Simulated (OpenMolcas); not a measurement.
## V⁴⁺: multiconfigurational calculation

- system: V⁴⁺, among 2 point charges of −1 e at 1.77 Å, linear (D∞h), whose field is part of the energies.
- method: state-averaged CASSCF, active space 1 electron in the shell 3d, basis ANO-RCC-VDZP, DKH2 scalar Hamiltonian, spin-orbit coupling by RASSI with atomic mean-field integrals (OpenMolcas)

**Input file**
```
&GATEWAY
Coord
1

V 0.0 0.0 0.0
Basis=ANO-RCC-VDZP
Group=XYZ
NoMove
AngMom=0.0 0.0 0.0
AMFI
XField
1 Angstrom 0
0.000000 0.000000 1.770000 -1.000000
&SEWARD
&RASSCF
FileOrb=start.orb
Symmetry=1
Spin=2
nActEl=1 0 0
Inactive=3 6
Ras2=5 0
CIRoot=5 5 1
SDav=5
CIMx=300
Iter=120 100
PrWF=0.3
OrbListing=Nothing
MaxOrb=0
>>> COPY $Project.JobIph JOB001
&RASSI
NrOfJobIphs=1 5
1 2 3 4 5
IphNames
JOB001
EJob
SpinOrbit
DIPRint=1.0
SOCoupling=1000.0
Subsets=2
Property=9
'ANGMOM' 1 'ANGMOM' 2 'ANGMOM' 3 'MLTPL  1' 1 'MLTPL  1' 2 'MLTPL  1' 3
'AMFI' 1 'AMFI' 2 'AMFI' 3
SOProperty=3
'ANGMOM' 1 'ANGMOM' 2 'ANGMOM' 3
```

The file start.orb holds starting orbitals from an earlier step. A driver script formed the levels outside the program, from RASSI's spin-orbit matrix and the active-space energies, averaged over the components of each term or state.

Run as:
```bash
OMP_NUM_THREADS=1 MOLCAS_MEM=1689 MOLCAS_PROJECT=a pymolcas a.inp > a.log  # once for each step of the input, in one work folder
```

**Log (extracts)**
```
--- SEWARD ---
Basis set label: V.ANO-RCC...5S4P2D1F.

      Electronic valence basis set:
      ------------------
      Associated Effective Charge  23.000000 au
      Associated Actual Charge     23.000000 au
      Nuclear Model: Point charge

      Shell  nPrim  nBasis  Cartesian Spherical Contaminant
         s      21       5        X
         p      15       4        X
         d      10       2                 X
         f       6       1                 X
                  Relativistic Douglas-Kroll-Hess integrals:
                    - DKH order of Hamiltonian: 2
                    - DKH order of Properties : 0
                  Atomic mean-field integrals
--- RASSCF ---
Wave function specifications:
      -----------------------------

      Number of closed shell electrons          18
      Number of electrons in active shells       1
      Max number of holes in RAS1 space          0
      Max nr of electrons in RAS3 space          0
      Number of inactive orbitals                9
      Number of active orbitals                  5
      Number of secondary orbitals              20
      Spin quantum number                      0.5
      State symmetry                             1
Orbital specifications:
      -----------------------

      Symmetry species                           1   2
                                                ag  au
      Frozen orbitals                            0   0
      Inactive orbitals                          3   6
      Active orbitals                            5   0
      RAS1 orbitals                              0   0
      RAS2 orbitals                              5   0
      RAS3 orbitals                              0   0
      Secondary orbitals                         7  13
      Deleted orbitals                           0   0
      Number of basis functions                 15  19
      Number of CSFs                             5
      Number of root(s) required                 5
      Iter CI   SX   CI       RASSCF       Energy    max ROT     max BLB   max BLB  Level Ln srch  Step   QN
          iter iter root      energy       change     param      element    value   shift minimum  type update
 Nr of preliminary CI iterations:   1
        1   1    8    0  -946.80147473    0.00E+00   3.42E-01*   6  12 2 -5.62E-01*  0.00   0.00    SX    NO
        2   1    7    0  -947.07497568   -2.74E-01* -6.34E-02    4  10 2  8.65E-02*  0.01   0.00    SX    NO
        3   1    6    0  -947.07880145   -3.83E-03* -3.18E-02    6  12 2 -1.51E-02*  0.00   0.00    SX    NO
        4   1    6    0  -947.07925471   -4.53E-04*  1.42E-02    4  10 2  5.79E-03*  0.00   0.00    SX    NO
        5   1    6    0  -947.07932596   -7.12E-05* -7.69E-03    6  12 2 -2.36E-03*  0.00   0.67    QN   YES
        6   1    5    0  -947.07934817   -2.22E-05* -1.80E-03    6   9 1  1.97E-04*  0.00   0.99    QN   YES
        7   1    5    0  -947.07934837   -2.05E-07*  6.73E-04    5  11 2  1.39E-04*  0.00   0.61    QN   YES
        8   1    4    0  -947.07934852   -1.42E-07* -1.76E-05    6  10 1  2.74E-06   0.00   1.00    QN   YES
        9   1    4    0  -947.07934852   -3.83E-11   6.77E-06    6  10 1 -1.61E-06   0.00   0.68    QN   YES
      Convergence after  9 iterations
       10   1    4    0  -947.07934852   -1.41E-11   6.77E-06    6  12 2 -2.20E-07   0.00   0.68    QN   YES
      Natural orbitals and occupation numbers for root  1
      sym 1:   1.000000  -0.000000   0.000000  -0.000000   0.000000
      Natural orbitals and occupation numbers for root  2
      sym 1:  -0.000000   0.000000   0.000000   0.000000   1.000000
      Natural orbitals and occupation numbers for root  3
      sym 1:   0.000000  -0.000000   0.000000   1.000000  -0.000000
::    RASSCF root number  1 Total energy:   -947.09848894
::    RASSCF root number  2 Total energy:   -947.09848894
::    RASSCF root number  3 Total energy:   -947.07267202
::    RASSCF root number  4 Total energy:   -947.07267202
::    RASSCF root number  5 Total energy:   -947.05442067
--- RASSI ---
SPIN-FREE ENERGIES:
  (Shifted by EMIN (a.u.) =       -947.0984889376)

 SF State       Relative EMIN(au)   Rel lowest level(eV)    D:o, cm**(-1)      L_eff

     1             0.0000000000        0.0000000000              0.0000         2.0
     2             0.0000000000        0.0000000000              0.0000         2.0
     3             0.0258169194        0.7025141663           5666.1589         2.0
     4             0.0258169194        0.7025141663           5666.1589         2.0
     5             0.0440682665        1.1991586199           9671.8665         2.0
     Dipole printing threshold changed to   1.00000000E+00
Eigenvalues of complex Hamiltonian:
   -----------------------------------
  (Shifted by EMIN (a.u.) =       -947.0984889376)

 SO State       Relative EMIN(au)   Rel lowest level(eV)    D:o, cm**(-1)     J-value

     1            -0.0011067428        0.0000000000              0.0000         1.1
     2            -0.0011067428        0.0000000000              0.0000         1.1
     3             0.0010648918        0.0590931854            476.6187         1.2
     4             0.0010648918        0.0590931854            476.6187         1.2
     5             0.0251836411        0.7153977900           5770.0723         1.8
     6             0.0251836411        0.7153977900           5770.0723         1.8
     7             0.0263984349        0.7484540136           6036.6887         1.9
     8             0.0263984349        0.7484540136           6036.6887         1.9
     9             0.0441618803        1.2318219868           9935.3144         2.2
    10             0.0441618803        1.2318219868           9935.3144         2.2
Weights of the five most important spin-orbit-free states for each spin-orbit state.

 SO State  Total energy (au)           Spin-free states, spin, and weights
 -------------------------------------------------------------------------------------------------------
    1        -0.001107       2 0.5  0.4992    1 0.5  0.4992    4 0.5  0.0008    3 0.5  0.0008    5 0.5  0.0000
    2        -0.001107       2 0.5  0.4992    1 0.5  0.4992    4 0.5  0.0008    3 0.5  0.0008    5 0.5  0.0000
    3         0.001065       2 0.5  0.5000    1 0.5  0.5000    5 0.5  0.0000    4 0.5  0.0000    3 0.5  0.0000
    4         0.001065       2 0.5  0.5000    1 0.5  0.5000    5 0.5  0.0000    4 0.5  0.0000    3 0.5  0.0000
    5         0.025184       3 0.5  0.4975    4 0.5  0.4975    5 0.5  0.0049    2 0.5  0.0000    1 0.5  0.0000
    6         0.025184       3 0.5  0.4975    4 0.5  0.4975    5 0.5  0.0049    2 0.5  0.0000    1 0.5  0.0000
    7         0.026398       4 0.5  0.4992    3 0.5  0.4992    2 0.5  0.0008    1 0.5  0.0008    5 0.5  0.0000
    8         0.026398       4 0.5  0.4992    3 0.5  0.4992    2 0.5  0.0008    1 0.5  0.0008    5 0.5  0.0000
    9         0.044162       5 0.5  0.9951    3 0.5  0.0025    4 0.5  0.0025    2 0.5  0.0000    1 0.5  0.0000
   10         0.044162       5 0.5  0.9951    3 0.5  0.0025    4 0.5  0.0025    2 0.5  0.0000    1 0.5  0.0000
 -------------------------------------------------------------------------------------------------------
```

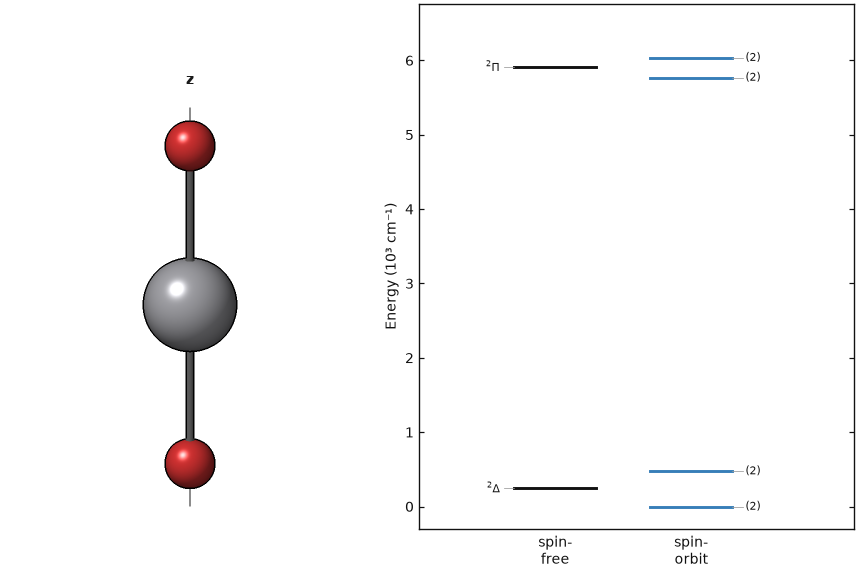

Fig. 1: V⁴⁺ (3d) among 2 point charges of −1 e at 1.77 Å, arranged as: linear (D∞h), with its levels. Labels give the representation in O, Td, D4 or D3 as the site allows (double group for half-integer spin) where it could be assigned and, in brackets, the degeneracy; spin-free states, where drawn, share the zero of the spin-orbit levels. The ground level is a Kramers doublet, 100 % from states of spin multiplicity 2. Its principal g values are 0.00, 0.00 and 2.00, easy-axis. The next level lies at 477 cm⁻¹. The lowest spin-free state is ²Δ, from the free-ion D term; of the same spin there follows at 5,670 cm⁻¹ (²Π) above it.

**Summary**

- outcome: converged
- energy of the lowest spin-free term: −947.09849 hartree
- energy of the lowest spin-orbit level: −947.09960 hartree
- largest spread among components of a term: 0.0 cm⁻¹
- hardware: 1 thread of Arm Neoverse V2, 128 GiB of memory available, shared host
- wall time: 1.4 s

**Notes**

To bear in mind: point charges lack covalency, field too small at true ligand charges.
